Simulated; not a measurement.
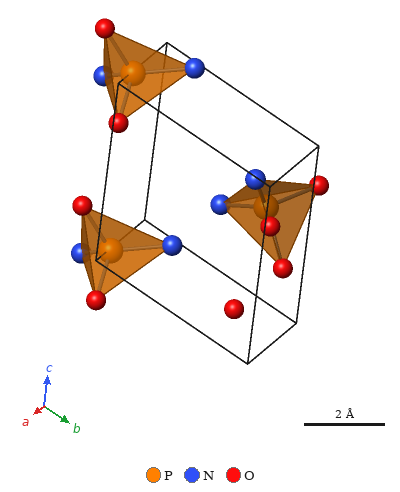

*The structure as given in the input (polyhedral view of the cell of the calculation, seen slightly off an axis; polyhedra are completed across the faces of the cell).*

# PNO: single-point calculation

PNO (6 atoms in the cell), computed with DFT PBE, scalar-relativistic, plane waves, PAW, no spin polarisation.

The structure derives from a Materials Project entry. Figures and captions count atoms from 1; the log counts them from 0 in places.

### Input file
```yaml
crystal:
  lattice:
    - [3.278002254, -3.2861133804, 0.0]
    - [3.278002254, 3.2861133804, 0.0]
    - [-3.0285518603, 0.0, 3.4888659548]
  atoms:
    - { symbol: P, position: [0.7304096, 0.01031392, 0.00016709] }
    - { symbol: P, position: [0.01031392, 0.7304096, 0.50016709] }
    - { symbol: "N", position: [0.74286473, 0.38254462, 0.24963269] }
    - { symbol: "N", position: [0.38254462, 0.74286473, 0.74963269] }
    - { symbol: O, position: [0.88308961, 0.00077752, 0.75020022] }
    - { symbol: O, position: [-0.0015826281, 0.8754627102, 0.2369261328] }
basis:
  ecutwfc: 420
  fft_grid_basis: typed
kpoints:
  mp_grid: { grid: [6, 6, 8] }
hamiltonian:
  xc: pbe
  pseudopotentials: { kind: paw }
scf:
  occupations: { method: gaussian, width: 0.05 }
output:
  forces: true
  stress: true
  eigenvalues: true
  bader: true
  write_density: true
  volumetric_format: npy
```

Launched with:
```bash
dft run input.yaml --threads 2 --pin off --max-ram 4096MiB --backend cpu --events-out ev --progress --plain --runs-dir out
```

### The program's output
```
Engine: dft, aarch64-unknown-linux-gnu
Pseudopotentials: kind: paw
Pseudopotential: P, paw, valence charge 5, recommended cutoff 420 eV (normal), P.paw
Pseudopotential: N, paw, valence charge 5, recommended cutoff 420 eV (normal), N.paw
Pseudopotential: O, paw, valence charge 6, recommended cutoff 420 eV (normal), O.paw
Functional definition: PBE
  parameter kappa = 0.804
  parameter beta = 0.06672455060314922
  exchange = pbe_x(kappa = kappa, mu = beta*pi^2/3)
  correlation = pbe_c(beta = beta)
Crystal: 6 atoms, lattice volume = 75.163 Å³
Basis set: ecut = 420 eV, 1455 PW (Γ), exchange–correlation on 64×64×64 points (8 copies of the dense FFT grid, shifted against one another)
Bands: 22, of which v1, the nominal top of the filled ones, is band 16 counted from 1 (15 counted from 0)
Symmetry: 1 space group operations
Space group: P1 (ITA 1), of the structure as read, at distance tolerance 4.2e-5 Å
k-points: 148 of 288 (time reversal used)
Non-local potential: P, projectors of the file, l = 0: 2, l = 1: 2, l = 2: 2
Non-local potential: N, projectors of the file, l = 0: 2, l = 1: 2, l = 2: 1
Non-local potential: O, projectors of the file, l = 0: 2, l = 1: 2, l = 2: 1
PAW form: soft (Blöchl's): semilocal exchange-correlation on the pseudo side does not see the compensation charge
PAW one-centre angular grid: P, 110 points (default); XC on 64 Gauss nodes
PAW one-centre angular grid: N, 110 points (default); XC on 64 Gauss nodes
PAW one-centre angular grid: O, 110 points (default); XC on 64 Gauss nodes
Initial density: superposition of atomic densities (neutral atoms: chi_scale 0, normalization atom), corrected by the library's trained network
Initial wavefunctions: pseudopotential atomic-orbital guess
Functional: x = pbe(κ = 0.804, μ = 0.2195149727645171), c = pbe(β = 0.06672455060314922)
SCF iter   1: F=—  HF=-3415.813446 eV  |F-HF|=—  |Δ(HF+E_count)|=         —  Δρ=3.40e-3  dr2=5.12e-3  ethr=1.77e-3  ⟨swp⟩=7.2  Hψ=21890  notcnv=0
preconditioner: auto → none  [insulator: Δε(μ)=5.194 eV  Ē_g=16.266 eV  σ=0.050 eV  W_gap=1.00  n_scr=14 (ndim 8)  ℏωp=24.2 eV  f_vac=0.144  D(μ)=0.00/eV (n_scr^D=0)  ε∞_Penn≈3.2]
SCF iter   2: F=—  HF=-3415.815742 eV  |F-HF|=—  |Δ(HF+E_count)|=   2.30e-3  Δρ=1.92e-3  dr2=1.91e-3  ethr=1.60e-5  ⟨swp⟩=3.4  Hψ=8050  notcnv=0  defer=198
SCF iter   3: F=—  HF=-3415.815735 eV  |F-HF|=—  |Δ(HF+E_count)|=   7.20e-6  Δρ=9.36e-4  dr2=2.36e-4  ethr=5.96e-6  ⟨swp⟩=2.4  Hψ=5425  notcnv=0  defer=56
automatic band count: iteration 3 solves 21 bands in place of 22: the levels show a gap, and the empty bands left out lie too high to hold charge; the band table lists the bands solved (type scf.n_extra_bands for more)
SCF iter   4: F=—  HF=-3415.816085 eV  |F-HF|=—  |Δ(HF+E_count)|=   3.50e-4  Δρ=2.69e-4  dr2=2.62e-5  ethr=7.36e-7  ⟨swp⟩=2.4  Hψ=5482  notcnv=0  defer=56
SCF iter   5: F=—  HF=-3415.816114 eV  |F-HF|=—  |Δ(HF+E_count)|=   2.94e-5  Δρ=7.71e-5  dr2=2.06e-6  ethr=8.17e-8  ⟨swp⟩=2.1  Hψ=5314  notcnv=0  defer=56
SCF iter   6: F=—  HF=-3415.816116 eV  |F-HF|=—  |Δ(HF+E_count)|=   1.88e-6  Δρ=2.82e-5  dr2=2.00e-7  ethr=6.43e-9  ⟨swp⟩=2.5  Hψ=5915  notcnv=0  defer=56
SCF iter   7: F=-3415.816116 eV  HF=-3415.816116 eV  |F-HF|=3.03e-8  |Δ(HF+E_count)|=   3.55e-7  Δρ=8.24e-6  dr2=3.92e-8  ethr=3.13e-10  ⟨swp⟩=10.2  Hψ=16631  notcnv=0
SCF 1 converged in 7 iterations: F = -3415.816116 eV  dr2 = 3.92e-8
  greatest PAW one-centre occupation: 0.866 electrons in one spin orbital (limit 2), on the O atom at site 5 (counted from 0), in its partial waves of l = 0
```

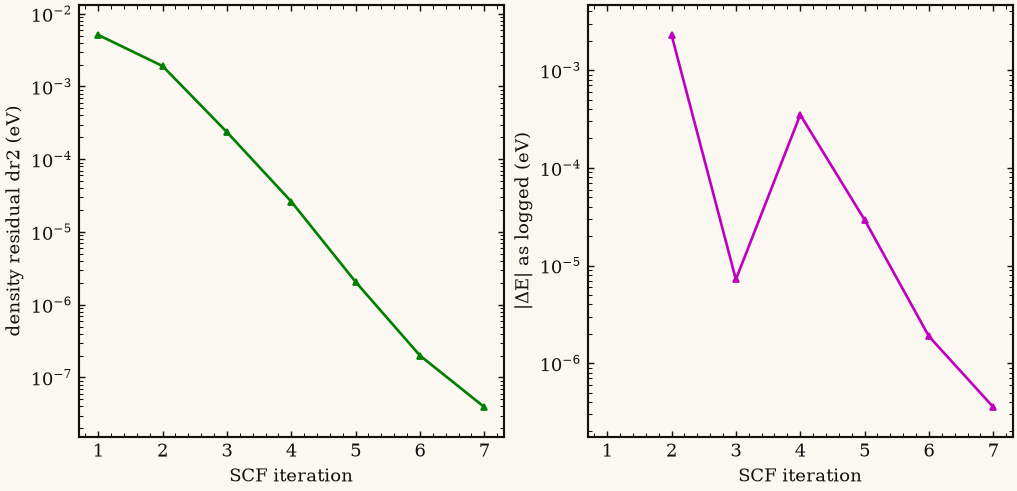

*Convergence of the self-consistent field: density residual dr2 and size of the energy change against the SCF iteration.*

The residual falls at every step.

```
SCF converged after 7 iterations
Free energy (F): -3415.816116 eV
Harris-Foulkes:  -3415.816116 eV  (|F-HF|=3.03e-8)
Internal energy: -3415.816116 eV  (E = F + TS)
E sigma→0 (E₀):  -3415.816116 eV
Fermi energy:    6.870104 eV
--- Per-component energies (eV) ---
  E_band       = -128.871364
  E_kinetic    = 785.353426
  E_local      = -1875.083640  (includes V_loc(G=0)·N_el)
  E_nonlocal   = 249.669819
  E_hartree    = 654.602351
  E_xc         = -396.002313
  E_vxc        = -469.489943  (∫ρ·V_xc dr)
  E_paw        = -1712.432477  (= ΣΔE_a)
  E_vpaw       = -128.529392  (= ΣTr[D̂ρ^β])
  E_aug_tail   = 0.005325  (compensation charges beyond the density's cutoff)
  E_ewald      = -1121.928607
  E_smearing   = -0.000000  (= −TS)
  E_closure    = -0.000000  (closes the sum)
  Σ components = -3415.816116   (vs F -3415.816116, Δ=0.00e0)
--- Forces (eV/Å), atoms counted from 1 ---
  atom   1  P      0.03579541     0.10301207    -0.14159103
  atom   2  P      0.26336656     0.09913371    -0.23134897
  atom   3  N     -0.39220331     0.34137524     0.00353865
  atom   4  N     -0.37091159    -0.22337254    -0.13477532
  atom   5  O      0.65324106     0.33285522    -0.27624415
  atom   6  O     -0.18929608    -0.65295534     0.78042817
  max |Σ_I F_I| component: 4.84e-5 eV/Å
--- Stress (GPa, compression-positive) ---
        7.347133      -0.228864       1.734494
       -0.228868       7.812606      -0.550845
        1.734480      -0.550841       7.126751
  P = ⅓ Tr σ = 7.4288 GPa (74.288 kbar)
--- Band table (eV; the first three rows and the last of 148) ---
  k-point 0: bands = ["-18.0920", "-15.6120", "-12.1176", "-10.4355", "-9.5164", "-4.5354", "-4.1851", "-3.4406", "-0.5575", "0.3044", "0.9305", "1.3394", "2.3563", "2.4618", "3.7057", "3.7631", "9.4752", "9.8701", "11.9817", "12.7656", "13.0576"]
  k-point 1: bands = ["-18.0174", "-15.7344", "-12.1183", "-10.8335", "-8.9539", "-4.5189", "-4.0686", "-3.4995", "-0.5231", "0.2477", "0.8485", "1.1758", "2.2984", "2.4292", "3.6357", "3.7110", "9.7085", "10.2227", "11.8474", "12.7010", "12.9427"]
  k-point 2: bands = ["-17.7993", "-16.0651", "-12.1087", "-11.3328", "-7.9938", "-4.6419", "-3.7671", "-3.5256", "-0.4507", "0.1174", "0.5731", "0.7554", "2.1747", "2.3985", "3.5089", "3.5988", "10.2961", "11.0578", "11.7518", "12.6162", "12.6888"]
  k-point 147: bands = ["-17.0831", "-16.9229", "-11.8848", "-11.8746", "-6.3888", "-6.2808", "-3.1463", "-3.0425", "-0.4809", "-0.4137", "0.2575", "0.3136", "2.9212", "2.9445", "3.3492", "3.3697", "10.7673", "10.9323", "12.0473", "12.1442", "13.7539"]
--- Bader charges: 6 sites ---
  site symbol  charge [e]  shift [e]
     0      P      3.7024     0.0072
     1      P      3.6844     0.0069
     2      N     -2.1309     0.0043
     3      N     -2.1293     0.0043
     4      O     -1.5668     0.0028
     5      O     -1.5599     0.0025
  estimated error of the sums over rays = 4.5e-4 e
```

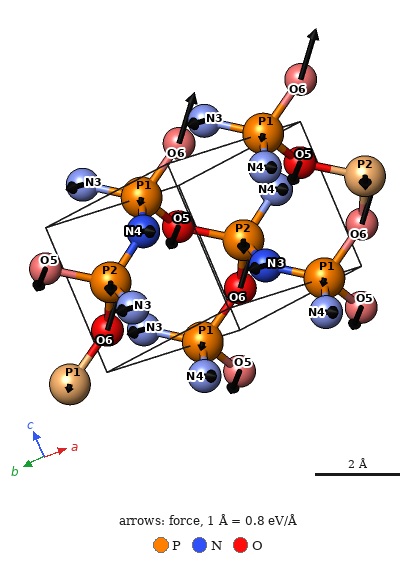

*Forces on the atoms as black arrows (ball-and-stick view of the cell of the calculation, seen at an oblique angle; neighbours outside the cell are drawn fainter; atoms are numbered from 1 in the order of the input).*

The largest act on O6 (1.04 eV/Å); O5 (0.78 eV/Å); N3 (0.52 eV/Å); N4 (0.45 eV/Å), among others. The geometry is not a stationary point of this energy.

### Results in brief

| quantity | value |
| --- | --- |
| outcome | converged |
| space group (tolerance 0.01 Å) | P1 (1) |
| electrons treated | 32 |
| free energy | −3415.8161 eV |
| Fermi energy | 6.870 eV |
| gap on the k-point mesh | 5.21 eV |
| pressure | 7.43 GPa |
| largest force (length of the vector) | 1.035 eV/Å |
| hardware | 2 threads of Arm Neoverse N1, 98 GiB of memory available, shared host |
| wall time | 71 s (CPU time 2.3 min) |
| peak memory | 0.5 GiB |

### Notes

The cell is under a pressure of 7.4 GPa at this level, so it is not at its equilibrium volume.
